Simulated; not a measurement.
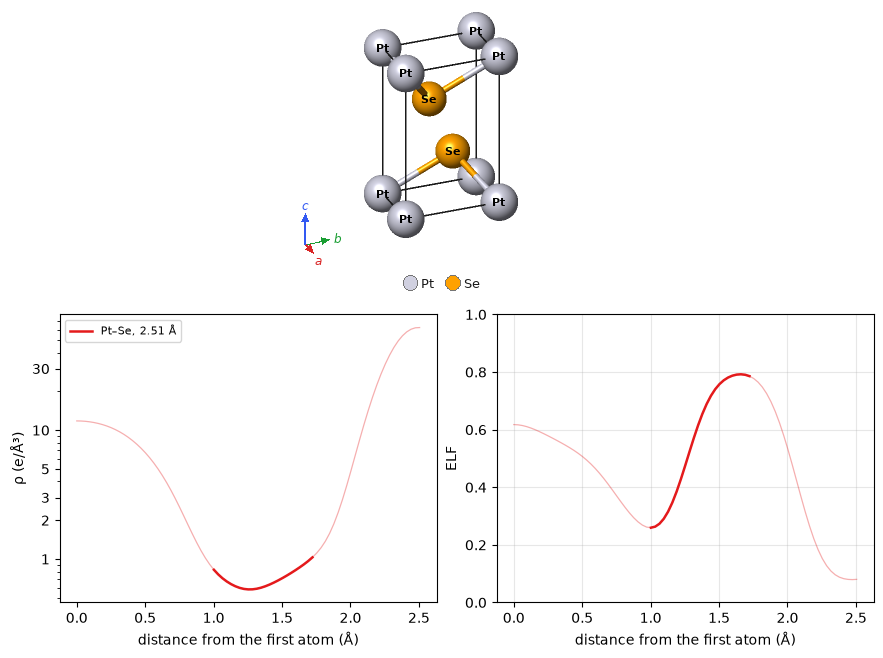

The picture shows: PtSe₂. Valence charge density (pseudo) and ELF along straight lines between neighbouring atoms. Thin, pale parts lie inside the atomic spheres. The structure is drawn too.

Space group P-3m1; changed on purpose from its base cell (shift of Se2 along [0 0 1], its symmetry partners moved alike: +0.000 A in the relaxed cell; c/a of the conventional cell at fixed volume 1.2052); PAW files of the earlier set (soft_1).

Theory: DFT PBEsol+D3(BJ), scalar-relativistic, plane waves, PAW.

In a PAW calculation such maps are meaningful between the atoms, not at the nuclei.

### What can be read from the curves?

Pt–Se (2.51 Å): ρ is about 0.58 e/Å³ halfway; the ELF is about 0.50 at the midpoint.

The PBEsol+D3(BJ) single point behind this (3 atoms in its input) took 17 s of wall time on one thread of Arm Neoverse V1, with a peak memory of 0.43 GiB. The host was shared, and the program was a development build.
